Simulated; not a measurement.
Run report: C24O, geometry relaxation (part 1 of 4)

System: C24O (slab, 25 atoms in the cell).
Method: DFT PBE, scalar-relativistic, plane waves, PAW, PAW set soft_1, spin-polarised.

The structure derives from an entry of the Crystallography Open Database. The input holds or restrains some coordinates. Forces given for the steps count only the free coordinates. Figures and captions count atoms from 1; the log counts them from 0 in places.

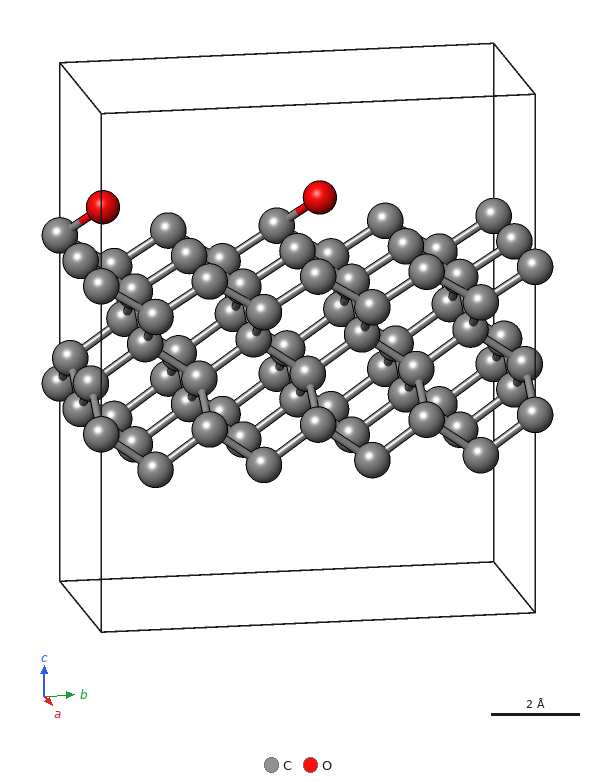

The starting structure (ball-and-stick view of the 1 × 2 repeat of the cell, with the vacuum cut short, seen slightly off an axis). An atom can appear more than once, as a periodic image. Near neighbours in the periodic cell (some may lie outside the picture): C has 2 C at 1.48 to 1.55 Å; C has 4 C at 1.48 to 1.57 Å; C has 2 C at 1.48 Å and 1 O at 1.45 Å; O has 1 C at 1.45 Å.

Input file
```yaml
crystal:
  lattice:
    - [5.0509324483, 0.0, 0.0]
    - [0.0, 5.0509324483, 0.0]
    - [0.0, 0.0, 19.8754933609]
  atoms:
    - { symbol: C, position: [0.0, 0.25, 0.2012528659] }
    - { symbol: C, position: [0.0, 0.75, 0.2012528659] }
    - { symbol: C, position: [0.5, 0.25, 0.2012528659] }
    - { symbol: C, position: [0.5, 0.75, 0.2012528659] }
    - { symbol: C, position: [0.0, 0.0, 0.2461768902] }
    - { symbol: C, position: [0.0, 0.5, 0.2461768902] }
    - { symbol: C, position: [0.5, 0.0, 0.2461768902] }
    - { symbol: C, position: [0.5, 0.5, 0.2461768902] }
    - { symbol: C, position: [0.25, 0.0, 0.2911009145] }
    - { symbol: C, position: [0.25, 0.5, 0.2911009145] }
    - { symbol: C, position: [0.75, 0.0, 0.2911009145] }
    - { symbol: C, position: [0.75, 0.5, 0.2911009145] }
    - { symbol: C, position: [0.25, 0.25, 0.3350346562] }
    - { symbol: C, position: [0.25, 0.75, 0.3350346562] }
    - { symbol: C, position: [0.75, 0.25, 0.3350346562] }
    - { symbol: C, position: [0.75, 0.75, 0.3350346562] }
    - { symbol: C, position: [0.0, 0.25, 0.3821901768] }
    - { symbol: C, position: [0.0, 0.75, 0.3821901768] }
    - { symbol: C, position: [0.5, 0.25, 0.3821901768] }
    - { symbol: C, position: [0.5, 0.75, 0.3821901768] }
    - { symbol: C, position: [0.0, 0.0, 0.4213980105] }
    - { symbol: C, position: [0.0, 0.5, 0.4213980105] }
    - { symbol: C, position: [0.5, 0.0, 0.4213980105] }
    - { symbol: C, position: [0.5, 0.5, 0.4213980105] }
    - { symbol: O, position: [0.1666666667, 0.1666666667, 0.4629319459], spin: 2.0 }
basis:
  ecutwfc: 420
kpoints:
  mp_grid: { grid: [5, 5, 1] }
hamiltonian:
  xc: pbe
  pseudopotentials: { kind: paw, paw: { folder: soft_1 } }
scf:
  occupations: { method: gaussian, width: 0.05 }
output:
  forces: true
  eigenvalues: true
  populations: true
  write_density: true
  write_potential: true
  elf: true
  volumetric_format: npy
magnetization:
  spin_polarized: true
relax:
  adjacent_minimum: "off"
  f_tol: 0.025
  max_steps: 16
  constraints:
    - { sites: [0, 1, 2, 3, 4, 5, 6, 7, 8, 9, 10, 11, 12, 13, 14, 15, 16, 17, 18, 19, 20, 21, 22, 23] }
    - { sites: [24], fix: xy }
efield:
  axis: 3
  dipole_correction: true
  ramp_width: 0.04
```

Command:
```bash
dft run input.yaml --threads 2 --pin off --max-ram 6144MiB --backend cpu --events-out ev --progress --plain --runs-dir out
```

What the program printed
```
Engine: dft, x86_64-unknown-linux-gnu
Pseudopotentials: kind: paw
Pseudopotential: C, paw, valence charge 4, recommended cutoff 420 eV (normal), [file]
Pseudopotential: O, paw, valence charge 6, recommended cutoff 420 eV (normal), [file]
Functional definition: PBE
  parameter kappa = 0.804
  parameter beta = 0.06672455060314922
  exchange = pbe_x(kappa = kappa, mu = beta*pi^2/3)
  correlation = pbe_c(beta = beta)
Crystal: 25 atoms, lattice volume = 507.062 Å³
Basis set: ecut = 420 eV, 9935 PW (Γ), exchange–correlation on 72×72×270 points (8 copies of the dense FFT grid, shifted against one another)
Bands: 77, of which v1, the nominal top of the filled ones, is band 51 counted from 1 (50 counted from 0)
Symmetry: 1 space group operations
k-points: 13 of 25 (time reversal used)
Non-local potential: C, projectors of the file, l = 0: 2, l = 1: 2, l = 2: 1
Non-local potential: O, projectors of the file, l = 0: 2, l = 1: 2, l = 2: 1
PAW form: soft (Blöchl's): semilocal exchange-correlation on the pseudo side does not see the compensation charge
PAW one-centre angular grid: C, 110 points (default); XC on 64 Gauss nodes
PAW one-centre angular grid: O, 110 points (default); XC on 64 Gauss nodes
Initial density: superposition of atomic densities (neutral atoms: chi_scale 0, normalization atom)
Starting moments: Σ|m| = 2 μB on 1 of 25 sites
Initial wavefunctions: pseudopotential atomic-orbital guess
Functional: x = pbe(κ = 0.804, μ = 0.2195149727645171), c = pbe(β = 0.06672455060314922)
SCF iter   1: F=—  HF=-6562.195224 eV  |F-HF|=—  |Δ(HF+E_count)|=         —  Δρ=3.90e-2 (↑3.90e-2 ↓3.65e-2)  dr2=2.15e1  dr2_m=1.10e0  M=1.066 μB ∫|m|=1.386 μB  β_m=0.30  ethr=3.10e-3  p=-0.000 e·Å  D=-9.29e-7 V/Å  ΔV_dip=0.00 eV  dr2_dipole=1.38e0  V_vac-E_F(+/−)=8.20/8.20 eV  ⟨swp⟩=7.8  Hψ=10686  notcnv=0  defer=287
efield: sawtooth ramp at fractional position 0.8121 (placed from the atoms, in the widest stretch of the axis that holds none; the zero of the levels goes with the place), width 0.0400; the density the first Hamiltonian is built on has a dipole p = -0.000 e·Å; the dipole correction subtracts the counter field D = -9.29e-7 V/Å, which shifts the + side's vacuum level by +0.00 eV against the − side's; the planar-averaged density in the ramp window peaks in size at 7.2e-7 e/Å³
preconditioner: auto → LDOS  [metal: Δε(μ)=0.005 eV  Ē_g=14.684 eV  σ=0.050 eV  W_gap=0.06  n_scr=84 (ndim 8)  ℏωp=16.7 eV  f_vac=0.602  D(μ)=7.87/eV (n_scr^D=38)]
spin=Collinear: LDOS preconditioning applied to the charge; magnetization (m = ρ↑ − ρ↓) channel mixes plain (no charge-response kernel on spin).
SCF iter   2: F=—  HF=-6559.072515 eV  |F-HF|=—  |Δ(HF+E_count)|=    3.12e0  Δρ=2.67e-2 (↑2.67e-2 ↓2.56e-2)  dr2=9.33e0  dr2_m=7.64e-1  M=0.918 μB ∫|m|=1.234 μB  β_m=0.30  ethr=3.10e-3  p=0.030 e·Å  D=1.06e-2 V/Å  ΔV_dip=-0.21 eV  dr2_dipole=5.19e-1  V_vac-E_F(+/−)=7.86/8.07 eV  ⟨swp⟩=3.0  Hψ=3817  notcnv=0  defer=461  κ⁻¹=1.0e0(r=1)
SCF iter   3: F=—  HF=-6556.956920 eV  |F-HF|=—  |Δ(HF+E_count)|=    2.12e0  Δρ=1.28e-2 (↑1.17e-2 ↓1.28e-2)  dr2=6.22e-1  dr2_m=5.78e-1  M=0.693 μB ∫|m|=1.007 μB  β_m=0.30  ethr=3.10e-3  p=0.084 e·Å  D=3.00e-2 V/Å  ΔV_dip=-0.60 eV  dr2_dipole=3.47e-3  V_vac-E_F(+/−)=7.15/7.74 eV  ⟨swp⟩=2.0  Hψ=3064  notcnv=0  defer=461  κ⁻¹=5.9e-3(r=2)
SCF iter   4: F=—  HF=-6557.070378 eV  |F-HF|=—  |Δ(HF+E_count)|=   1.13e-1  Δρ=1.05e-2 (↑8.19e-3 ↓1.05e-2)  dr2=1.56e-1  dr2_m=3.84e-1  M=0.633 μB ∫|m|=0.921 μB  β_m=0.30  ethr=6.09e-4  p=0.099 e·Å  D=3.55e-2 V/Å  ΔV_dip=-0.71 eV  dr2_dipole=4.75e-3  V_vac-E_F(+/−)=6.87/7.57 eV  ⟨swp⟩=2.7  Hψ=3667  notcnv=0  defer=469  κ⁻¹=2.5e-3(r=3)
SCF iter   5: F=—  HF=-6557.157691 eV  |F-HF|=—  |Δ(HF+E_count)|=   8.73e-2  Δρ=8.89e-3 (↑6.16e-3 ↓8.89e-3)  dr2=1.23e-1  dr2_m=2.51e-1  M=0.576 μB ∫|m|=0.852 μB  β_m=0.30  ethr=1.53e-4  p=0.102 e·Å  D=3.65e-2 V/Å  ΔV_dip=-0.72 eV  dr2_dipole=8.29e-3  V_vac-E_F(+/−)=6.81/7.54 eV  ⟨swp⟩=2.2  Hψ=2427  notcnv=0  defer=469  κ⁻¹=1.6e-4(r=4)
SCF iter   6: F=—  HF=-6557.202625 eV  |F-HF|=—  |Δ(HF+E_count)|=   4.49e-2  Δρ=6.74e-3 (↑4.99e-3 ↓6.74e-3)  dr2=4.11e-2  dr2_m=1.56e-1  M=0.555 μB ∫|m|=0.819 μB  β_m=0.30  ethr=1.20e-4  p=0.102 e·Å  D=3.64e-2 V/Å  ΔV_dip=-0.72 eV  dr2_dipole=2.12e-3  V_vac-E_F(+/−)=6.79/7.51 eV  ⟨swp⟩=1.8  Hψ=2206  notcnv=0  defer=469  κ⁻¹=7.9e-5(r=5)
SCF iter   7: F=—  HF=-6557.230303 eV  |F-HF|=—  |Δ(HF+E_count)|=   2.77e-2  Δρ=5.42e-3 (↑4.04e-3 ↓5.42e-3)  dr2=2.24e-2  dr2_m=1.02e-1  M=0.528 μB ∫|m|=0.785 μB  β_m=0.30  ethr=4.03e-5  p=0.103 e·Å  D=3.68e-2 V/Å  ΔV_dip=-0.73 eV  dr2_dipole=2.28e-3  V_vac-E_F(+/−)=6.76/7.49 eV  ⟨swp⟩=2.1  Hψ=2863  notcnv=0  defer=469  κ⁻¹=4.1e-5(r=6)
SCF iter   8: F=—  HF=-6557.249772 eV  |F-HF|=—  |Δ(HF+E_count)|=   1.95e-2  Δρ=4.28e-3 (↑3.34e-3 ↓4.28e-3)  dr2=8.83e-3  dr2_m=6.68e-2  M=0.502 μB ∫|m|=0.761 μB  β_m=1.00  ethr=2.19e-5  p=0.101 e·Å  D=3.60e-2 V/Å  ΔV_dip=-0.72 eV  dr2_dipole=6.76e-4  V_vac-E_F(+/−)=6.77/7.48 eV  ⟨swp⟩=1.5  Hψ=2124  notcnv=0  defer=469
Mixer restart at iter 8: flushing history
spin-set hold released at iteration 8 (site moments contracting): the magnetisation degrees of freedom join the quasi-Newton model from the next iteration; the mixer history was flushed
SCF iter   9: F=—  HF=-6557.273780 eV  |F-HF|=—  |Δ(HF+E_count)|=   2.40e-2  Δρ=2.50e-3 (↑8.51e-4 ↓2.50e-3)  dr2=3.29e-2  dr2_m=1.11e-2  M=0.418 μB ∫|m|=0.722 μB  β_m=0.41  ethr=8.66e-6  p=0.101 e·Å  D=3.59e-2 V/Å  ΔV_dip=-0.71 eV  dr2_dipole=4.81e-3  V_vac-E_F(+/−)=6.78/7.50 eV  ⟨swp⟩=2.3  Hψ=3395  notcnv=0  defer=470
density mixer auto → msr1: a metal under ldos (density of states about μ 1.11 of a free-electron gas's, 84 screened modes)
SCF iter  10: F=—  HF=-6557.282985 eV  |F-HF|=—  |Δ(HF+E_count)|=   9.21e-3  Δρ=2.46e-3 (↑9.07e-4 ↓2.46e-3)  dr2=2.99e-2  dr2_m=1.14e-2  M=0.397 μB ∫|m|=0.727 μB  β_m=0.70  ethr=8.66e-6  p=0.100 e·Å  D=3.55e-2 V/Å  ΔV_dip=-0.71 eV  dr2_dipole=4.28e-3  V_vac-E_F(+/−)=6.79/7.50 eV  ⟨swp⟩=2.0  Hψ=2332  notcnv=0  defer=470
SCF iter  11: F=—  HF=-6557.304883 eV  |F-HF|=—  |Δ(HF+E_count)|=   2.19e-2  Δρ=1.41e-3 (↑1.33e-3 ↓1.41e-3)  dr2=9.51e-3  dr2_m=6.93e-3  M=0.251 μB ∫|m|=0.885 μB  β_m=0.85  ethr=8.66e-6  p=0.093 e·Å  D=3.31e-2 V/Å  ΔV_dip=-0.66 eV  dr2_dipole=6.72e-5  V_vac-E_F(+/−)=6.83/7.49 eV  ⟨swp⟩=3.0  Hψ=3568  notcnv=0  defer=470
SCF iter  12: F=—  HF=-6557.323983 eV  |F-HF|=—  |Δ(HF+E_count)|=   1.91e-2  Δρ=1.75e-3 (↑1.75e-3 ↓1.44e-3)  dr2=8.44e-3  dr2_m=1.07e-2  M=0.201 μB ∫|m|=1.166 μB  β_m=0.54  ethr=8.66e-6  p=0.092 e·Å  D=3.29e-2 V/Å  ΔV_dip=-0.65 eV  dr2_dipole=2.20e-4  V_vac-E_F(+/−)=6.82/7.47 eV  ⟨swp⟩=2.3  Hψ=3296  notcnv=0  defer=470
SCF iter  13: F=-6557.358221 eV  HF=-6557.366580 eV  |F-HF|=8.36e-3  |Δ(HF+E_count)|=   4.26e-2  Δρ=2.30e-3 (↑2.30e-3 ↓1.60e-3)  dr2=2.64e-2  dr2_m=1.50e-2  M=0.135 μB ∫|m|=1.707 μB  β_m=0.56  ethr=8.27e-6  p=0.095 e·Å  D=3.41e-2 V/Å  ΔV_dip=-0.68 eV  dr2_dipole=2.95e-3  V_vac-E_F(+/−)=6.77/7.45 eV  ⟨swp⟩=3.0  Hψ=3533  notcnv=0  defer=470  recentre
SCF iter  14: F=-6557.362378 eV  HF=-6557.365825 eV  |F-HF|=3.45e-3  |Δ(HF+E_count)|=   7.55e-4  Δρ=2.16e-3 (↑2.16e-3 ↓1.66e-3)  dr2=2.07e-2  dr2_m=1.46e-2  M=0.144 μB ∫|m|=1.706 μB  β_m=0.51  ethr=8.27e-6  p=0.097 e·Å  D=3.44e-2 V/Å  ΔV_dip=-0.68 eV  dr2_dipole=2.23e-3  V_vac-E_F(+/−)=6.77/7.45 eV  ⟨swp⟩=1.0  Hψ=1729  notcnv=0  defer=470
SCF iter  15: F=-6557.397814 eV  HF=-6557.421208 eV  |F-HF|=2.34e-2  |Δ(HF+E_count)|=   5.54e-2  Δρ=2.03e-3 (↑2.03e-3 ↓1.61e-3)  dr2=3.91e-2  dr2_m=1.02e-2  M=0.107 μB ∫|m|=2.372 μB  β_m=0.99  ethr=8.27e-6  p=0.103 e·Å  D=3.68e-2 V/Å  ΔV_dip=-0.73 eV  dr2_dipole=3.90e-3  V_vac-E_F(+/−)=6.70/7.43 eV  ⟨swp⟩=3.3  Hψ=3766  notcnv=0  defer=470
SCF iter  16: F=-6557.451688 eV  HF=-6557.456595 eV  |F-HF|=4.91e-3  |Δ(HF+E_count)|=   3.54e-2  Δρ=1.60e-3 (↑1.35e-3 ↓1.60e-3)  dr2=1.59e-2  dr2_m=7.54e-3  M=0.085 μB ∫|m|=3.132 μB  β_m=1.00  ethr=8.27e-6  p=0.115 e·Å  D=4.12e-2 V/Å  ΔV_dip=-0.82 eV  dr2_dipole=8.96e-7  V_vac-E_F(+/−)=6.55/7.37 eV  ⟨swp⟩=3.4  Hψ=4366  notcnv=0  defer=476
SCF iter  17: F=-6557.441670 eV  HF=-6557.451384 eV  |F-HF|=9.71e-3  |Δ(HF+E_count)|=   5.21e-3  Δρ=2.36e-3 (↑2.30e-3 ↓2.36e-3)  dr2=3.35e-2  dr2_m=2.25e-2  M=0.006 μB ∫|m|=4.211 μB  β_m=1.00  ethr=8.27e-6  p=0.121 e·Å  D=4.31e-2 V/Å  ΔV_dip=-0.86 eV  dr2_dipole=7.79e-3  V_vac-E_F(+/−)=6.38/7.24 eV  ⟨swp⟩=3.3  Hψ=4811  notcnv=0  defer=476  recentre
SCF iter  18: F=-6557.464237 eV  HF=-6557.460196 eV  |F-HF|=4.04e-3  |Δ(HF+E_count)|=   8.81e-3  Δρ=2.15e-3 (↑1.94e-3 ↓2.15e-3)  dr2=1.64e-2  dr2_m=1.80e-2  M=0.010 μB ∫|m|=4.171 μB  β_m=1.00  ethr=8.27e-6  p=0.112 e·Å  D=4.01e-2 V/Å  ΔV_dip=-0.80 eV  dr2_dipole=3.88e-3  V_vac-E_F(+/−)=6.40/7.19 eV  ⟨swp⟩=2.3  Hψ=2848  notcnv=0  defer=476
SCF iter  19: F=-6557.489462 eV  HF=-6557.487232 eV  |F-HF|=2.23e-3  |Δ(HF+E_count)|=   2.70e-2  Δρ=1.50e-3 (↑1.50e-3 ↓1.31e-3)  dr2=9.16e-3  dr2_m=8.08e-3  M=0.011 μB ∫|m|=4.223 μB  β_m=1.00  ethr=8.27e-6  p=0.096 e·Å  D=3.44e-2 V/Å  ΔV_dip=-0.68 eV  dr2_dipole=5.63e-4  V_vac-E_F(+/−)=6.43/7.11 eV  ⟨swp⟩=2.5  Hψ=3078  notcnv=0  defer=476
SCF iter  20: F=-6557.501350 eV  HF=-6557.500397 eV  |F-HF|=9.53e-4  |Δ(HF+E_count)|=   1.32e-2  Δρ=8.85e-4 (↑8.85e-4 ↓8.31e-4)  dr2=3.11e-3  dr2_m=3.01e-3  M=0.029 μB ∫|m|=4.064 μB  β_m=0.21  ethr=8.27e-6  p=0.088 e·Å  D=3.12e-2 V/Å  ΔV_dip=-0.62 eV  dr2_dipole=1.27e-4  V_vac-E_F(+/−)=6.48/7.10 eV  ⟨swp⟩=3.0  Hψ=3174  notcnv=0  defer=476
SCF iter  21: F=-6557.486982 eV  HF=-6557.488778 eV  |F-HF|=1.80e-3  |Δ(HF+E_count)|=   1.16e-2  Δρ=1.52e-3 (↑1.52e-3 ↓1.28e-3)  dr2=1.18e-2  dr2_m=8.36e-3  M=0.002 μB ∫|m|=4.571 μB  β_m=1.00  ethr=3.04e-6  p=0.090 e·Å  D=3.20e-2 V/Å  ΔV_dip=-0.64 eV  dr2_dipole=3.20e-3  V_vac-E_F(+/−)=6.38/7.02 eV  ⟨swp⟩=3.2  Hψ=4449  notcnv=0  defer=476  recentre
SCF iter  22: F=-6557.503810 eV  HF=-6557.506558 eV  |F-HF|=2.75e-3  |Δ(HF+E_count)|=   1.78e-2  Δρ=6.21e-4 (↑6.21e-4 ↓6.06e-4)  dr2=3.81e-3  dr2_m=1.48e-3  M=0.031 μB ∫|m|=4.149 μB  β_m=1.00  ethr=3.04e-6  p=0.084 e·Å  D=2.98e-2 V/Å  ΔV_dip=-0.59 eV  dr2_dipole=1.00e-3  V_vac-E_F(+/−)=6.49/7.08 eV  ⟨swp⟩=3.4  Hψ=4476  notcnv=0  defer=476
SCF iter  23: F=-6557.509776 eV  HF=-6557.511459 eV  |F-HF|=1.68e-3  |Δ(HF+E_count)|=   4.90e-3  Δρ=2.49e-4 (↑2.49e-4 ↓2.20e-4)  dr2=1.61e-3  dr2_m=1.71e-4  M=0.028 μB ∫|m|=4.339 μB  β_m=1.00  ethr=3.04e-6  p=0.066 e·Å  D=2.36e-2 V/Å  ΔV_dip=-0.47 eV  dr2_dipole=4.25e-4  V_vac-E_F(+/−)=6.51/6.98 eV  ⟨swp⟩=3.1  Hψ=3499  notcnv=0  defer=476
SCF iter  24: F=-6557.511527 eV  HF=-6557.511830 eV  |F-HF|=3.03e-4  |Δ(HF+E_count)|=   3.72e-4  Δρ=1.56e-4 (↑1.56e-4 ↓1.53e-4)  dr2=4.43e-4  dr2_m=3.95e-5  M=0.028 μB ∫|m|=4.404 μB  β_m=0.88  ethr=1.58e-6  p=0.059 e·Å  D=2.11e-2 V/Å  ΔV_dip=-0.42 eV  dr2_dipole=3.91e-6  V_vac-E_F(+/−)=6.51/6.93 eV  ⟨swp⟩=2.4  Hψ=3194  notcnv=0  defer=476
SCF iter  25: F=-6557.511824 eV  HF=-6557.511839 eV  |F-HF|=1.47e-5  |Δ(HF+E_count)|=   8.53e-6  Δρ=6.28e-5 (↑6.28e-5 ↓5.58e-5)  dr2=3.61e-5  dr2_m=1.10e-5  M=0.029 μB ∫|m|=4.420 μB  β_m=0.85  ethr=4.34e-7  p=0.058 e·Å  D=2.09e-2 V/Å  ΔV_dip=-0.41 eV  dr2_dipole=1.24e-6  V_vac-E_F(+/−)=6.51/6.92 eV  ⟨swp⟩=2.0  Hψ=2706  notcnv=0  defer=476
SCF iter  26: F=-6557.511848 eV  HF=-6557.511851 eV  |F-HF|=2.44e-6  |Δ(HF+E_count)|=   1.20e-5  Δρ=4.14e-5 (↑4.14e-5 ↓3.42e-5)  dr2=9.91e-6  dr2_m=5.49e-6  M=0.029 μB ∫|m|=4.420 μB  β_m=0.92  ethr=1.53e-8  p=0.059 e·Å  D=2.11e-2 V/Å  ΔV_dip=-0.42 eV  dr2_dipole=1.22e-6  V_vac-E_F(+/−)=6.51/6.93 eV  ⟨swp⟩=48.3  Hψ=30265  notcnv=0
SCF iter  27: F=-6557.511860 eV  HF=-6557.511861 eV  |F-HF|=1.15e-6  |Δ(HF+E_count)|=   1.04e-5  Δρ=2.79e-5 (↑2.79e-5 ↓2.52e-5)  dr2=5.07e-6  dr2_m=2.66e-6  M=0.030 μB ∫|m|=4.422 μB  β_m=0.96  ethr=9.72e-9  p=0.059 e·Å  D=2.12e-2 V/Å  ΔV_dip=-0.42 eV  dr2_dipole=2.23e-7  V_vac-E_F(+/−)=6.51/6.93 eV  ⟨swp⟩=20.4  Hψ=19581  notcnv=0
SCF iter  28: F=-6557.511869 eV  HF=-6557.511868 eV  |F-HF|=3.79e-7  |Δ(HF+E_count)|=   7.17e-6  Δρ=1.72e-5 (↑1.53e-5 ↓1.72e-5)  dr2=1.51e-6  dr2_m=9.73e-7  M=0.031 μB ∫|m|=4.423 μB  β_m=0.98  ethr=4.98e-9  p=0.059 e·Å  D=2.12e-2 V/Å  ΔV_dip=-0.42 eV  dr2_dipole=1.72e-8  V_vac-E_F(+/−)=6.51/6.93 eV  ⟨swp⟩=16.4  Hψ=18751  notcnv=0
SCF iter  29: F=-6557.511871 eV  HF=-6557.511871 eV  |F-HF|=2.53e-7  |Δ(HF+E_count)|=   2.71e-6  Δρ=1.19e-5 (↑1.01e-5 ↓1.19e-5)  dr2=8.85e-7  dr2_m=4.36e-7  M=0.031 μB ∫|m|=4.424 μB  ethr=1.48e-9  p=0.059 e·Å  D=2.12e-2 V/Å  ΔV_dip=-0.42 eV  dr2_dipole=3.46e-9  V_vac-E_F(+/−)=6.51/6.93 eV  ⟨swp⟩=16.0  Hψ=17885  notcnv=0
at 4 of the mixer's solves, the last at iteration 20, it left a direction of its history that read negative out of its fit and stepped the other way along it
SCF 1 converged in 29 iterations: F = -6557.511871 eV  dr2 = 8.85e-7
  greatest PAW one-centre occupation: 0.892 electrons in one spin orbital (limit 2), on the O atom at site 24 (counted from 0), in its partial waves of l = 0
relax step   1: F+E_penalty+E_count = -6557.51187124 eV  Δ(F+E_penalty+E_count) = +0.000e0 eV  max|allowed force component| = 3.157e0 eV/Å  Δτ_max = 0.0000 Å  (29 SCF iters, dr2 threshold 1.56e-5 eV, accepted)
Initial density: handed on by an earlier stage of this run
Starting moments: Σ|m| = 2 μB on 1 of 25 sites; this step starts from the density that it was given
Initial wavefunctions: those handed on with the density
iter 1 solved again at ethr=3.88e-5 eV; its pass at ethr=3.10e-3 eV (dr2=3.95e-2 eV) is discarded
```

Cost: a run of the PBE relaxation behind this (25 atoms in its input) took 5.8 min on 2 threads of Intel Xeon Platinum 8375C (Ice Lake), with a peak memory of 1.4 GiB. The host was shared, so the time is rough. The program was a development build.
